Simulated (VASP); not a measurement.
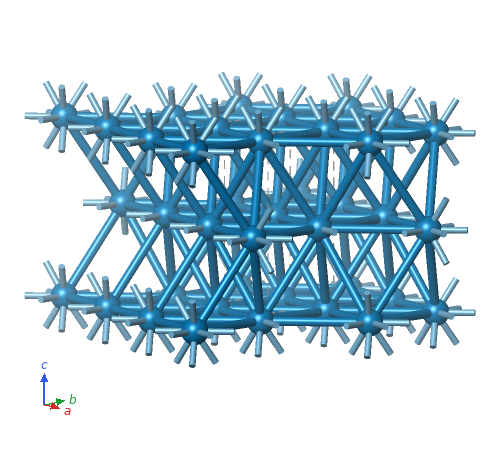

A cut-out of a periodic net derived from a crystal structure. Nodes are coloured by topological kind. Short stubs are edges that leave the cut-out.

> Describe the net.

A uninodal 12-connected, three-periodic net. It is the hcp net, known from hexagonal close packing.

> Give point symbol and coordination sequence.

3^24.4^33.5^9, sequence 12, 44, 96, 170, 264, 380.

Origin of the net. The compound is BaPr (space group P-6m2, No. 187), taken as a cell listed in the Materials Project, as set up for an electronic-structure calculation. Bonds are taken as Ba–Ba below 4.5 Å, Ba–Pr below 4.5 Å and Pr–Pr below 4.5 Å; no other contact counts. Atoms with one bond or none are removed and atoms with two bonds are replaced by edges, until no such atom is left. Pr and Ba are 12-connected nodes.

Time and hardware: the PBE single point behind this (2 atoms in its input) took 6.3 min of wall time on one MPI rank of Intel Xeon Platinum 8259CL (Skylake/Cascade Lake). Launch command: `mpirun -np 1 vasp_std > vasp.out`. The host was shared with other jobs.
